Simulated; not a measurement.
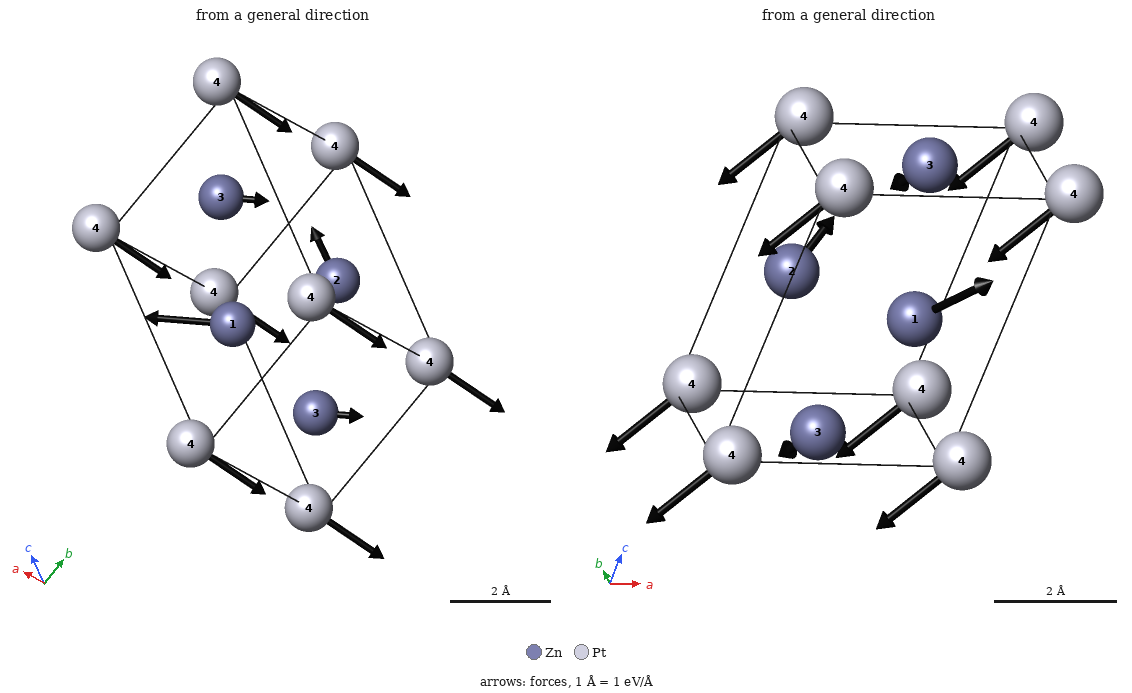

Drawn in the spheres-only manner and seen from two general directions. Atoms at the boundary of the cell (the run's own, in a reduced setting) (the box) are drawn once for each face, edge or corner they touch. The arrows are the computed forces on the atoms.

System: Zn3Pt. Results below were computed with an electronic-structure code, DFT PBE, scalar-relativistic, plane waves, PAW; the settings were a 420 eV plane-wave basis, k-points about 0.18 Å⁻¹ apart, Gaussian smearing of 0.1 eV, no spin polarisation.

**Is the structure at rest?**

No. The atoms still feel forces of up to about 1.4 eV/Å, far above a usual threshold of 0.01 to 0.03 eV/Å.

**Name the atom under the greatest force.**

Zn1 and Pt4, about 1.4 eV/Å.

**List the mean force on each species.**

Mean magnitudes: about Zn 0.91 eV/Å, Pt 1.4 eV/Å.

The structure was taken from a structure listed in the Materials Project. The cell was then strained or its atoms displaced on purpose. An electronic-structure calculation with the program was run on it.

Cost: the PBE single point behind this (4 atoms in its input) took 95 s (wall time) on one thread (processor not recorded). The program was a development build.
